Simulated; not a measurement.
# CH₆BFSi: single points with varied inputs

How do the results and run time of CH₆BFSi respond when the settings are drawn wide?

Method: the settings change from run to run; program: unnamed code, Gaussian basis.

**1. The molecule**

An earlier PBE0-D4 in a triple-zeta def2 set relaxation fixed the geometry.

SMILES `FBC[SiH3]`, 10 atoms, charge 0, spin multiplicity 1.

Atoms are counted from 1 here; the program's logs count them from 0.

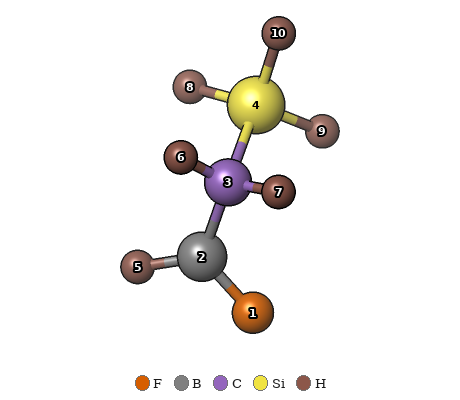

The geometry (fluorine orange, boron grey, carbon purple, silicon yellow, hydrogen brown); atoms are numbered from 1 in the order of the file.

**2. LC-wPBE/x2c-TZVPPall**

Options: a point charge of 2.00 e beside it, the search for lower states set to off.

File in.yaml:

```yaml
crystal:
  periodic: [false, false, false]
  atoms:
    - {symbol: F, position_ang: [-1.989608, 1.356300, -0.431592]}
    - {symbol: B, position_ang: [-0.918817, 0.776780, -0.962964]}
    - {symbol: C, position_ang: [0.382203, 0.665981, -0.140620]}
    - {symbol: Si, position_ang: [0.463290, -0.991419, 0.759020]}
    - {symbol: H, position_ang: [-1.048823, 0.328113, -2.069114]}
    - {symbol: H, position_ang: [1.265919, 0.690480, -0.785775]}
    - {symbol: H, position_ang: [0.461432, 1.444516, 0.624445]}
    - {symbol: H, position_ang: [0.395259, -2.112914, -0.214320]}
    - {symbol: H, position_ang: [-0.668844, -1.119599, 1.712620]}
    - {symbol: H, position_ang: [1.741089, -1.089436, 1.511301]}
basis:
  gaussian: {orbitals: x2c-TZVPPall, point_charges: [{charge: 2.00, position_ang: [6.628, -0.774, -0.247]}]}
hamiltonian: {xc: {name: LC-wPBE}}
scf: {lower_state_search: off}
output: {forces: true}
```

Started as:

```console
dft run in.yaml --threads 2 --pin off --events-out ev --progress --plain --max-ram 4352MiB
```

Output, cut to the lines that bear on the results:

```text
Functional definition: LC-wPBE
  name "LC-wPBE"
  cite "Vydrov & Scuseria, J. Chem. Phys. 125, 234109 (2006) doi:10.1063/1.2409292"
  cite "Heyd & Scuseria, J. Chem. Phys. 120, 7274 (2004) doi:10.1063/1.1668634"
  cite "Ernzerhof & Perdew, J. Chem. Phys. 109, 3313 (1998) doi:10.1063/1.476928"
  cite "Perdew, Burke & Ernzerhof, Phys. Rev. Lett. 77, 3865 (1996) doi:10.1103/PhysRevLett.77.3865"
  parent pbe
[...]
1162 factors; their error is unknown
400 factors; integrals over basis functions are off by at most 2.9e-5 eV
[...]
mean field -12423.77718832 eV, -456.5653905321 hartree, gradient 5.1e-6 eV, S^2 0.000000; 0 other end points of the search recorded, 0 dependent functions left out
[...]
reference -12423.77718833 eV, -456.5653905324 hartree; 20, 20 occupied and 199, 199 virtual orbitals, 1162 factors
Total energy: -12423.77718833 eV, -456.5653905324 hartree
Relativity: scalar
Atom 0 at    -1.989608     1.356300    -0.431592 Å, force     0.308566    -0.114279    -0.026122 eV/Å
Atom 1 at    -0.918817     0.776780    -0.962964 Å, force    -0.549872     0.095689    -0.259589 eV/Å
Atom 2 at     0.382203     0.665981    -0.140620 Å, force     0.478672    -0.275601     0.431932 eV/Å
Atom 3 at     0.463290    -0.991419     0.759020 Å, force    -0.677579     0.155053    -0.075024 eV/Å
Atom 4 at    -1.048823     0.328113    -2.069114 Å, force     0.065570     0.030599     0.086044 eV/Å
Atom 5 at     1.265919     0.690480    -0.785775 Å, force    -0.114171     0.094940    -0.065740 eV/Å
Atom 6 at     0.461432     1.444516     0.624445 Å, force    -0.046448    -0.023123    -0.088865 eV/Å
Atom 7 at     0.395259    -2.112914    -0.214320 Å, force     0.152962     0.063443     0.055803 eV/Å
Atom 8 at    -0.668844    -1.119599     1.712620 Å, force     0.236798    -0.007816    -0.060242 eV/Å
Atom 9 at     1.741089    -1.089436     1.511301 Å, force     0.188642    -0.001781    -0.026118 eV/Å
Dipole moment:    -0.061663     0.044149    -0.021799 e Å
Checks for a lower state left out: stability, starts, cluster_reference, orbital_swaps, neighbouring_geometries, increment
```

Run time: 3.9 s. Hardware: 2 threads of Arm Neoverse V1, shared host; peak memory 0.33 GiB.

Largest force 0.701 eV/Å, dipole 0.38 D.

**3. PBE0/def2-TZVPP**

in.yaml, as its differences from that of step 2:

```diff
@@ -14,5 +14,3 @@
 basis:
-  gaussian: {orbitals: x2c-TZVPPall, point_charges: [{charge: 2.00, position_ang: [6.628, -0.774, -0.247]}]}
-hamiltonian: {xc: {name: LC-wPBE}}
-scf: {lower_state_search: off}
-output: {forces: true}
+  gaussian: {orbitals: def2-TZVPP}
+hamiltonian: {xc: {name: PBE0}}
```

Launched as before.

Output:

```text
Functional definition: PBE0
  name "PBE0"
  cite "Adamo & Barone, J. Chem. Phys. 110, 6158 (1999) doi:10.1063/1.478522"
  cite "Perdew, Burke & Ernzerhof, Phys. Rev. Lett. 77, 3865 (1996) doi:10.1103/PhysRevLett.77.3865"
  parent pbe
  parameter a = 0.25
  parameter kappa = 0.804
  parameter beta = 0.06672455060314922
  exchange = (1 - a)*pbe_x(kappa = kappa, mu = beta*pi^2/3) + a*exact_x
  correlation = pbe_c(beta = beta)
1150 factors; their error is unknown
mean field evaluation 1: about -12395.3345 eV, gradient 5.2e1 eV
mean field evaluation 2: about -12393.1626 eV, gradient 5.8e1 eV
mean field evaluation 4: about -12400.8907 eV, gradient 2.2e0 eV
mean field evaluation 8: about -12400.9173 eV, gradient 3.9e-2 eV
mean field -12400.91730517 eV, -455.7253053214 hartree, gradient 2.1e-5 eV, S^2 0.000000; 0 other end points of the search recorded, 0 dependent functions left out
reference -12400.91733882 eV, -455.7253065581 hartree; 20, 20 occupied and 199, 199 virtual orbitals, 1150 factors
Total energy: -12400.91733882 eV, -455.7253065581 hartree
```

Run time: 3.1 s. Hardware: 2 threads of Arm Neoverse V1, shared host; peak memory 0.35 GiB.

**4. CAM-B3LYP/STO-3G**

This run has D3(BJ) dispersion.

in.yaml, as its differences from that of step 3:

```diff
@@ -14,3 +14,4 @@
 basis:
-  gaussian: {orbitals: def2-TZVPP}
-hamiltonian: {xc: {name: PBE0}}
+  gaussian: {orbitals: STO-3G}
+hamiltonian: {xc: {name: CAM-B3LYP}, dispersion: d3bj}
+output: {forces: true}
```

Same command.

Output, cut to the lines that bear on the results:

```text
Functional definition: CAM-B3LYP
  name "CAM-B3LYP"
  cite "Yanai, Tew & Handy, Chem. Phys. Lett. 393, 51 (2004) doi:10.1016/j.cplett.2004.06.011"
  cite "Iikura, Tsuneda, Yanai & Hirao, J. Chem. Phys. 115, 3540 (2001) doi:10.1063/1.1383587"
  cite "Becke, Phys. Rev. A 38, 3098 (1988) doi:10.1103/PhysRevA.38.3098"
  cite "Lee, Yang & Parr, Phys. Rev. B 37, 785 (1988) doi:10.1103/PhysRevB.37.785"
  cite "Vosko, Wilk & Nusair, Can. J. Phys. 58, 1200 (1980) doi:10.1139/p80-159"
[...]
  # Exact exchange under (alpha + beta erf(omega r))/r, Becke's under what is left of 1/r.
[...]
384 factors; integrals over basis functions are off by at most 9.1e-5 eV
174 factors; integrals over basis functions are off by at most 4.4e-6 eV
[...]
mean field -12252.54147698 eV, -450.2725942083 hartree, gradient 2.8e-5 eV, S^2 0.000000; 0 other end points of the search recorded, 0 dependent functions left out
[...]
Atom 0 at    -1.989608     1.356300    -0.431592 Å, force     0.684727    -0.359015    -0.388751 eV/Å
Atom 1 at    -0.918817     0.776780    -0.962964 Å, force    -1.550809     0.339493    -0.433818 eV/Å
Atom 2 at     0.382203     0.665981    -0.140620 Å, force     0.602841    -0.538653     0.379184 eV/Å
Atom 3 at     0.463290    -0.991419     0.759020 Å, force     0.008070    -1.010695     0.471893 eV/Å
Atom 4 at    -1.048823     0.328113    -2.069114 Å, force     0.232171     0.174892     0.589951 eV/Å
Atom 5 at     1.265919     0.690480    -0.785775 Å, force    -0.001811     0.213153     0.013716 eV/Å
Atom 6 at     0.461432     1.444516     0.624445 Å, force     0.082163     0.111846    -0.101514 eV/Å
Atom 7 at     0.395259    -2.112914    -0.214320 Å, force     0.053017     0.886402     0.775701 eV/Å
Atom 8 at    -0.668844    -1.119599     1.712620 Å, force     0.883127     0.100308    -0.735191 eV/Å
Atom 9 at     1.741089    -1.089436     1.511301 Å, force    -0.993495     0.082268    -0.571172 eV/Å
Dipole moment:     0.085355     0.008475     0.087232 e Å
```

Run time: 0.9 s. Hardware: 2 threads of Arm Neoverse V1, shared host.

Largest force 1.646 eV/Å, dipole 0.59 D.

**5. wB97X/6-31++G****

Options: coordinates scaled by 1.05.

File in.yaml:

```yaml
crystal:
  periodic: [false, false, false]
  atoms:
    - {symbol: F, position_ang: [-2.089089, 1.424115, -0.453171]}
    - {symbol: B, position_ang: [-0.964758, 0.815619, -1.011112]}
    - {symbol: C, position_ang: [0.401313, 0.699280, -0.147651]}
    - {symbol: Si, position_ang: [0.486455, -1.040990, 0.796971]}
    - {symbol: H, position_ang: [-1.101264, 0.344518, -2.172570]}
    - {symbol: H, position_ang: [1.329215, 0.725004, -0.825064]}
    - {symbol: H, position_ang: [0.484503, 1.516741, 0.655667]}
    - {symbol: H, position_ang: [0.415022, -2.218559, -0.225036]}
    - {symbol: H, position_ang: [-0.702286, -1.175579, 1.798251]}
    - {symbol: H, position_ang: [1.828144, -1.143908, 1.586867]}
basis:
  gaussian: {orbitals: "6-31++G**"}
hamiltonian: {xc: {name: wB97X}}
output: {forces: true}
```

Launched as before.

Output, cut to the lines that bear on the results:

```text
Functional definition: wB97X
  name "wB97X"
  cite "Chai & Head-Gordon, J. Chem. Phys. 128, 084106 (2008) doi:10.1063/1.2834918"
  cite "Becke, J. Chem. Phys. 107, 8554 (1997) doi:10.1063/1.475007"
[...]
  # The coefficients of nought are those of the uniform gas.
[...]
      + exact_x_lr(omega)
[...]
      + integral(e_c_pw_opposite_spin*poly(b97_u_opposite, 1, cos1, cos2, cos3, cos4))
1018 factors; integrals over basis functions are off by at most 1.1e-3 eV
304 factors; integrals over basis functions are off by at most 2.4e-5 eV
[...]
mean field -12405.39623911 eV, -455.8899031075 hartree, gradient 5.2e-5 eV, S^2 0.000000; 0 other end points of the search recorded, 0 dependent functions left out
[...]
reference -12405.39616334 eV, -455.8899003233 hartree; 20, 20 occupied and 96, 96 virtual orbitals, 1018 factors
Total energy: -12405.39616334 eV, -455.8899003233 hartree
Atom 0 at    -2.089089     1.424115    -0.453171 Å, force     1.566250    -0.832088    -0.732738 eV/Å
Atom 1 at    -0.964758     0.815619    -1.011112 Å, force    -0.148455     0.146058     0.346003 eV/Å
Atom 2 at     0.401313     0.699280    -0.147651 Å, force     0.003592     0.048028     0.046135 eV/Å
Atom 3 at     0.486455    -1.040990     0.796971 Å, force    -0.025723     0.035686     0.000652 eV/Å
Atom 4 at    -1.101264     0.344518    -2.172570 Å, force     0.071218     0.516744     1.220416 eV/Å
Atom 5 at     1.329215     0.725004    -0.825064 Å, force    -1.285891     0.019075     0.902831 eV/Å
Atom 6 at     0.484503     1.516741     0.655667 Å, force    -0.111127    -1.094562    -1.130236 eV/Å
Atom 7 at     0.415022    -2.218559    -0.225036 Å, force     0.053018     0.938559     0.783234 eV/Å
Atom 8 at    -0.702286    -1.175579     1.798251 Å, force     0.933915     0.118745    -0.798124 eV/Å
Atom 9 at     1.828144    -1.143908     1.586867 Å, force    -1.056799     0.103755    -0.638174 eV/Å
Dipole moment:     0.334021    -0.053200    -0.035297 e Å
```

Run time: 7 s. Hardware: 2 threads of Arm Neoverse V1, shared host; peak memory 0.29 GiB.

Largest force 1.919 eV/Å, dipole 1.63 D.

**6. PBE0-DH/def2-SVP**

This run has charge +1, multiplicity 2.

File in.yaml:

```yaml
crystal:
  periodic: [false, false, false]
  atoms:
    - {symbol: F, position_ang: [-1.989608, 1.356300, -0.431592]}
    - {symbol: B, position_ang: [-0.918817, 0.776780, -0.962964]}
    - {symbol: C, position_ang: [0.382203, 0.665981, -0.140620]}
    - {symbol: Si, position_ang: [0.463290, -0.991419, 0.759020]}
    - {symbol: H, position_ang: [-1.048823, 0.328113, -2.069114]}
    - {symbol: H, position_ang: [1.265919, 0.690480, -0.785775]}
    - {symbol: H, position_ang: [0.461432, 1.444516, 0.624445]}
    - {symbol: H, position_ang: [0.395259, -2.112914, -0.214320]}
    - {symbol: H, position_ang: [-0.668844, -1.119599, 1.712620]}
    - {symbol: H, position_ang: [1.741089, -1.089436, 1.511301]}
basis:
  gaussian: {orbitals: def2-SVP}
total_charge: 1
magnetization: {spin_polarized: true, initial_magnetization: 1}
hamiltonian: {xc: {name: PBE0-DH}}
```

Launched as before.

Output, cut to the lines that bear on the results:

```text
Functional definition: PBE0-DH
  name "PBE0-DH"
  cite "Brémond & Adamo, J. Chem. Phys. 135, 024106 (2011) doi:10.1063/1.3604569"
  cite "Perdew, Burke & Ernzerhof, Phys. Rev. Lett. 77, 3865 (1996) doi:10.1103/PhysRevLett.77.3865"
[...]
891 factors; integrals over basis functions are off by at most 1.2e-3 eV
[...]
mean field -12378.49718088 eV, -454.9013809506 hartree, gradient 7.2e-6 eV, S^2 0.763141; 8 other end points of the search recorded, 0 dependent functions left out
8 core orbitals not correlated: weight in the atoms' cores, before any rotation towards them, 1.000 or more for the frozen orbitals, at most 0.000 for the correlated occupied ones
reference -12378.49719743 eV, -454.9013815590 hartree; 12, 11 occupied and 70, 71 virtual orbitals, 891 factors
second order -17.15546263 eV of doubles, -0.00000000 eV of singles
Total energy: -12380.64163026 eV, -454.9801880118 hartree
```

It took 8.5 s on 2 threads of Arm Neoverse V1, shared host; peak memory 0.29 GiB.

⟨S²⟩ 0.763.

(Part 1 of 2 ends here.)
